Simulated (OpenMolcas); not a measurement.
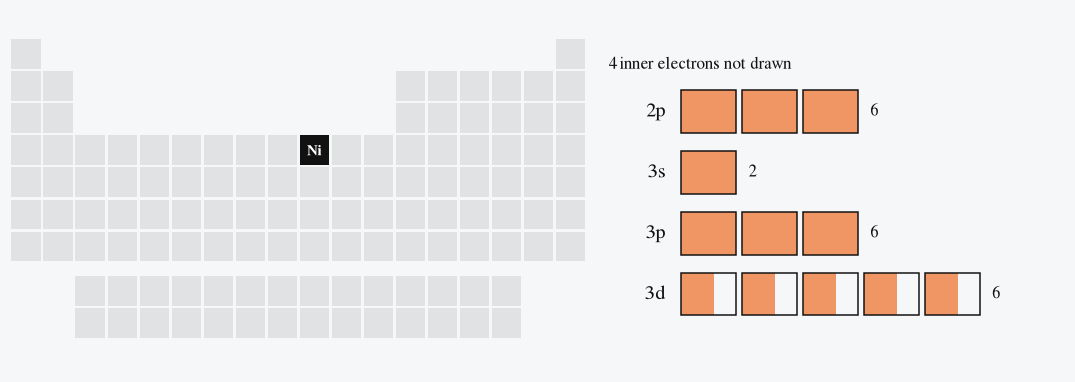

Left, the place of nickel in the periodic table; right, the outer shells of the leading configuration of the lowest level: a box for each of the 2l + 1 orbitals, shaded by the share of the shell that is filled, with the electron count at the right.

**Run report: Ni⁴⁺, multiconfigurational calculation**

- system: Ni⁴⁺, among 6 point charges of −2 e at 1.66 Å, trigonal antiprism (D3d), axial distortion 1.11, whose field is part of the energies.
- method: state-averaged SS-CASPT2, IPEA shift 0.25, imaginary shift 0.1 hartree, closed shells 3s 3p correlated, active space 6 electrons in the shell 3d, basis ANO-RCC-VTZP, DKH2 scalar Hamiltonian, spin-orbit coupling by RASSI with atomic mean-field integrals (OpenMolcas)

## Input file
```
&GATEWAY
Coord
1

Ni 0.0 0.0 0.0
Basis=ANO-RCC-VTZP
Group=XYZ
NoMove
AngMom=0.0 0.0 0.0
AMFI
XField
3 Angstrom 0
0.000000 1.448436 0.810946 -2.000000
1.254382 -0.724218 0.810946 -2.000000
1.254382 0.724218 -0.810946 -2.000000
&SEWARD
&RASSCF
FileOrb=start.orb
Symmetry=1
Spin=5
nActEl=6 0 0
Inactive=3 6
Ras2=5 0
CIRoot=5 5 1
SDav=5
CIMx=300
Iter=120 100
PrWF=0.3
OrbListing=Nothing
MaxOrb=0
>>> COPY $Project.JobIph JOB001
&RASSCF
FileOrb=start.orb
Symmetry=1
Spin=3
nActEl=6 0 0
Inactive=3 6
Ras2=5 0
CIRoot=45 45 1
SDav=45
CIMx=300
Iter=120 100
PrWF=0.3
OrbListing=Nothing
MaxOrb=0
>>> COPY $Project.JobIph JOB002
&RASSCF
FileOrb=start.orb
Symmetry=1
Spin=1
nActEl=6 0 0
Inactive=3 6
Ras2=5 0
CIRoot=50 50 1
SDav=50
CIMx=300
Iter=120 100
PrWF=0.3
OrbListing=Nothing
MaxOrb=0
>>> COPY $Project.JobIph JOB003
&RASSI
NrOfJobIphs=3 5 45 50
1 2 3 4 5
1 2 3 4 5 6 7 8 9 10 11 12 13 14 15 16 17 18 19 20 21 22 23 24 25 26 27
28 29 30 31 32 33 34 35 36 37 38 39 40 41 42 43 44 45
1 2 3 4 5 6 7 8 9 10 11 12 13 14 15 16 17 18 19 20 21 22 23 24 25 26 27
28 29 30 31 32 33 34 35 36 37 38 39 40 41 42 43 44 45 46 47 48 49 50
IphNames
JOB001
JOB002
JOB003
EJob
SpinOrbit
DIPRint=1.0
SOCoupling=1000.0
Subsets=2
Property=9
'ANGMOM' 1 'ANGMOM' 2 'ANGMOM' 3 'MLTPL  1' 1 'MLTPL  1' 2 'MLTPL  1' 3
'AMFI' 1 'AMFI' 2 'AMFI' 3
SOProperty=3
'ANGMOM' 1 'ANGMOM' 2 'ANGMOM' 3
>>> COPY JOB001 $Project.JobIph
&CASPT2
Multistate=5 1 2 3 4 5
NoMult
Frozen=2 3
IPEA=0.25
Imaginary=0.1
MaxIter=60
WThr=0.0 0.3 0.05
PrWF=0.5
NoMix
>>> COPY JOB002 $Project.JobIph
&CASPT2
Multistate=45 1 2 3 4 5 6 7 8 9 10 11 12 13 14 15 16 17 18 19 20 21 22
23 24 25 26 27 28 29 30 31 32 33 34 35 36 37 38 39 40 41 42 43 44 45
NoMult
Frozen=2 3
IPEA=0.25
Imaginary=0.1
MaxIter=60
WThr=0.0 0.3 0.05
PrWF=0.5
NoMix
>>> COPY JOB003 $Project.JobIph
&CASPT2
Multistate=50 1 2 3 4 5 6 7 8 9 10 11 12 13 14 15 16 17 18 19 20 21 22
23 24 25 26 27 28 29 30 31 32 33 34 35 36 37 38 39 40 41 42 43 44 45 46
47 48 49 50
NoMult
Frozen=2 3
IPEA=0.25
Imaginary=0.1
MaxIter=60
WThr=0.0 0.3 0.05
PrWF=0.5
NoMix
```

The file start.orb holds starting orbitals from an earlier step. A driver script formed the levels outside the program, from RASSI's spin-orbit matrix and the CASPT2 energies (for multi-state variants, the effective Hamiltonian), averaged over the components of each term or state. The log and the time are those of the CASPT2 step.

Run as:
```bash
OMP_NUM_THREADS=1 MOLCAS_MEM=1689 MOLCAS_PROJECT=a pymolcas a.inp > a.log  # once for each step of the input, in one work folder
```

## Log (extracts)
```
--- CASPT2 ---
Orbital specifications:
      -----------------------

      Symmetry species                           1   2
                                                ag  au
      Frozen orbitals                            2   3
      Inactive orbitals                          1   3
      Active orbitals                            5   0
      Secondary orbitals                        22  23
      Deleted orbitals                           0   0
      Number of basis functions                 30  29
Type of calculation                        SS-CASPT2
      Fock operator                              state-specific
      IPEA shift                                 0.25
      Real shift                                 0.00
      Imaginary shift                            0.10
      The input orbitals will be transformed to quasi-canonical
Reference energy:       -1530.3892994301
      E2 (Non-variational):      -0.4579364297
      Shift correction:          -0.0000473612
      E2 (Variational):          -0.4579837909
      Total energy:           -1530.8472832210
      Residual norm:              0.0000002634
      Reference weight:           0.96063
      Contributions to the CASPT2 correlation energy
      Active & Virtual Only:         -0.1246788730
      One Inactive Excited:          -0.2342953738
      Two Inactive Excited:          -0.0989621830
Reference energy:       -1530.3765942547
      E2 (Non-variational):      -0.4578846069
      Shift correction:          -0.0000478221
      E2 (Variational):          -0.4579324291
      Total energy:           -1530.8345266838
      Residual norm:              0.0000008746
      Reference weight:           0.96066
      Contributions to the CASPT2 correlation energy
      Active & Virtual Only:         -0.1244687250
      One Inactive Excited:          -0.2343040445
      Two Inactive Excited:          -0.0991118374
::    CASPT2 Root  1     Total energy:  -1530.84728322
::    CASPT2 Root  2     Total energy:  -1530.83452668
::    CASPT2 Root  3     Total energy:  -1530.83461424
::    CASPT2 Root  4     Total energy:  -1530.80890914
::    CASPT2 Root  5     Total energy:  -1530.80880751
--- CASPT2 ---
Orbital specifications:
      -----------------------

      Symmetry species                           1   2
                                                ag  au
      Frozen orbitals                            2   3
      Inactive orbitals                          1   3
      Active orbitals                            5   0
      Secondary orbitals                        22  23
      Deleted orbitals                           0   0
      Number of basis functions                 30  29
Type of calculation                        SS-CASPT2
      Fock operator                              state-specific
      IPEA shift                                 0.25
      Real shift                                 0.00
      Imaginary shift                            0.10
      The input orbitals will be transformed to quasi-canonical
Reference energy:       -1530.2558403527
      E2 (Non-variational):      -0.4673533389
      Shift correction:          -0.0000472055
      E2 (Variational):          -0.4674005444
      Total energy:           -1530.7232408972
      Residual norm:              0.0000006309
      Reference weight:           0.95979
      Contributions to the CASPT2 correlation energy
      Active & Virtual Only:         -0.1286321985
      One Inactive Excited:          -0.2397154267
      Two Inactive Excited:          -0.0990057136
Reference energy:       -1530.2542187461
      E2 (Non-variational):      -0.4658872667
      Shift correction:          -0.0000470381
      E2 (Variational):          -0.4659343048
      Total energy:           -1530.7201530509
      Residual norm:              0.0000009220
      Reference weight:           0.96007
      Contributions to the CASPT2 correlation energy
      Active & Virtual Only:         -0.1272509167
      One Inactive Excited:          -0.2430621754
      Two Inactive Excited:          -0.0955741746
::    CASPT2 Root  1     Total energy:  -1530.72324090
::    CASPT2 Root  2     Total energy:  -1530.72015305
::    CASPT2 Root  3     Total energy:  -1530.72015829
::    CASPT2 Root  4     Total energy:  -1530.71411191
::    CASPT2 Root  5     Total energy:  -1530.71411122
::    CASPT2 Root  6     Total energy:  -1530.71187753
::    CASPT2 Root  7     Total energy:  -1530.71040695
::    CASPT2 Root  8     Total energy:  -1530.71059205
::    CASPT2 Root  9     Total energy:  -1530.70262175
::    CASPT2 Root 10     Total energy:  -1530.70271436
::    CASPT2 Root 11     Total energy:  -1530.70234856
::    CASPT2 Root 12     Total energy:  -1530.70240229
::    CASPT2 Root 13     Total energy:  -1530.70239662
::    CASPT2 Root 14     Total energy:  -1530.69432862
::    CASPT2 Root 15     Total energy:  -1530.69686410
::    CASPT2 Root 16     Total energy:  -1530.68644449
::    CASPT2 Root 17     Total energy:  -1530.68638470
::    CASPT2 Root 18     Total energy:  -1530.69152050
::    CASPT2 Root 19     Total energy:  -1530.68394521
::    CASPT2 Root 20     Total energy:  -1530.68404536
::    CASPT2 Root 21     Total energy:  -1530.68563877
::    CASPT2 Root 22     Total energy:  -1530.68500203
::    CASPT2 Root 23     Total energy:  -1530.68223054
::    CASPT2 Root 24     Total energy:  -1530.68224444
::    CASPT2 Root 25     Total energy:  -1530.66946709
::    CASPT2 Root 26     Total energy:  -1530.66954770
::    CASPT2 Root 27     Total energy:  -1530.66168874
::    CASPT2 Root 28     Total energy:  -1530.66174169
::    CASPT2 Root 29     Total energy:  -1530.66098140
::    CASPT2 Root 30     Total energy:  -1530.65705035
--- CASPT2 ---
Orbital specifications:
      -----------------------

      Symmetry species                           1   2
                                                ag  au
      Frozen orbitals                            2   3
      Inactive orbitals                          1   3
      Active orbitals                            5   0
      Secondary orbitals                        22  23
      Deleted orbitals                           0   0
      Number of basis functions                 30  29
Type of calculation                        SS-CASPT2
      Fock operator                              state-specific
      IPEA shift                                 0.25
      Real shift                                 0.00
      Imaginary shift                            0.10
      The input orbitals will be transformed to quasi-canonical
Reference energy:       -1530.2036120314
      E2 (Non-variational):      -0.4625147322
      Shift correction:          -0.0000437769
      E2 (Variational):          -0.4625585091
      Total energy:           -1530.6661705405
      Residual norm:              0.0000001424
      Reference weight:           0.96122
      Contributions to the CASPT2 correlation energy
      Active & Virtual Only:         -0.1275116819
      One Inactive Excited:          -0.2388939187
      Two Inactive Excited:          -0.0961091316
Reference energy:       -1530.1973997968
      E2 (Non-variational):      -0.4677154908
      Shift correction:          -0.0000463864
      E2 (Variational):          -0.4677618772
      Total energy:           -1530.6651616740
      Residual norm:              0.0000003246
      Reference weight:           0.96008
      Contributions to the CASPT2 correlation energy
      Active & Virtual Only:         -0.1276235555
      One Inactive Excited:          -0.2481169035
      Two Inactive Excited:          -0.0919750318
::    CASPT2 Root  1     Total energy:  -1530.66617054
::    CASPT2 Root  2     Total energy:  -1530.66516167
::    CASPT2 Root  3     Total energy:  -1530.65600739
::    CASPT2 Root  4     Total energy:  -1530.65623041
::    CASPT2 Root  5     Total energy:  -1530.65419108
::    CASPT2 Root  6     Total energy:  -1530.64865084
::    CASPT2 Root  7     Total energy:  -1530.64854407
::    CASPT2 Root  8     Total energy:  -1530.64315947
::    CASPT2 Root  9     Total energy:  -1530.64319994
::    CASPT2 Root 10     Total energy:  -1530.63870371
::    CASPT2 Root 11     Total energy:  -1530.63613299
::    CASPT2 Root 12     Total energy:  -1530.63632967
::    CASPT2 Root 13     Total energy:  -1530.63434264
::    CASPT2 Root 14     Total energy:  -1530.63110494
::    CASPT2 Root 15     Total energy:  -1530.62767421
::    CASPT2 Root 16     Total energy:  -1530.62899737
::    CASPT2 Root 17     Total energy:  -1530.62910746
::    CASPT2 Root 18     Total energy:  -1530.62189278
::    CASPT2 Root 19     Total energy:  -1530.62177015
::    CASPT2 Root 20     Total energy:  -1530.61734968
::    CASPT2 Root 21     Total energy:  -1530.61693467
::    CASPT2 Root 22     Total energy:  -1530.61710116
::    CASPT2 Root 23     Total energy:  -1530.61006711
::    CASPT2 Root 24     Total energy:  -1530.61784087
::    CASPT2 Root 25     Total energy:  -1530.61797322
::    CASPT2 Root 26     Total energy:  -1530.59199759
::    CASPT2 Root 27     Total energy:  -1530.59345994
::    CASPT2 Root 28     Total energy:  -1530.59330610
::    CASPT2 Root 29     Total energy:  -1530.58218188
::    CASPT2 Root 30     Total energy:  -1530.57988720
```

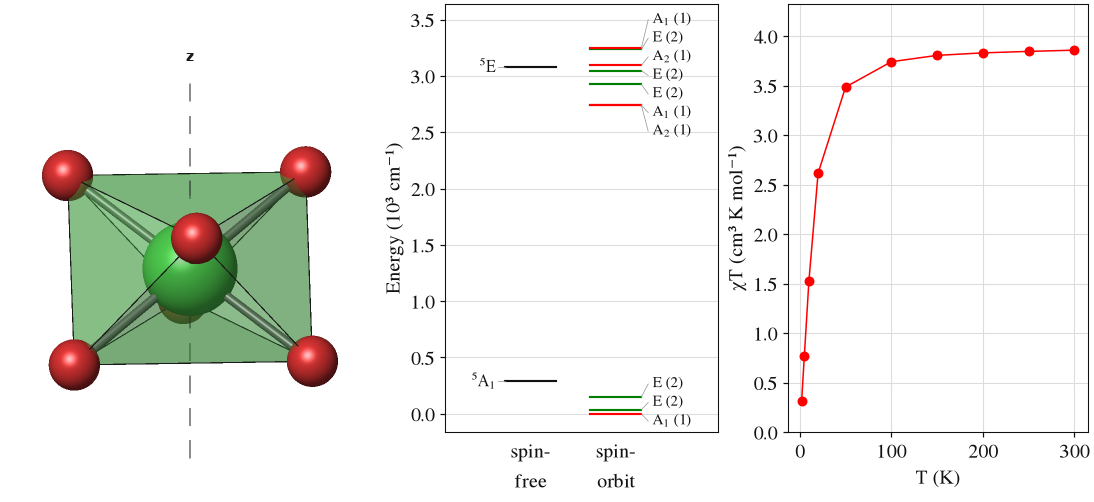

Ni⁴⁺ (3d⁶) among 6 point charges of −2 e at 1.66 Å, arranged as: trigonal antiprism (D3d), axial distortion 1.11, with its levels and susceptibility. Labels give the representation in O, Td, D4 or D3 as the site allows (double group for half-integer spin) where it could be assigned and, in brackets, the degeneracy; spin-free states, where drawn, share the zero of the spin-orbit levels. Powder susceptibility by Van Vleck's formula. The ground level is A₁, non-degenerate, 100 % from states of spin multiplicity 5. The next level lies at 37 cm⁻¹ (E). The lowest spin-free state is ⁵A₁, from the free-ion D term; of the same spin there follows at 2,790 cm⁻¹ (⁵E) above it. χT is 0.309 cm³ K mol⁻¹ at 2 K and 3.86 at 300 K, an effective moment of 5.56 μB.

## Summary

```tsv
quantity	value
outcome	converged
energy of the lowest spin-free term	−1530.84728 hartree
energy of the lowest spin-orbit level	−1530.84860 hartree
CASPT2 correlation energy	−0.4580 hartree
largest spread among components of a term	59.7 cm⁻¹
lowest reference weight	0.950
hardware	1 thread of Arm Neoverse V1, 24 GiB of memory available, shared host
wall time	14 s
```

## Notes

The components of ¹E, which symmetry makes degenerate, are split by 60 cm⁻¹ in CASPT2. This is an artefact; the levels of such states rest on averages and are uncertain by about as much. To bear in mind: point charges lack covalency, field too small at true ligand charges; small active space favours high spin, ground spin may be wrong.
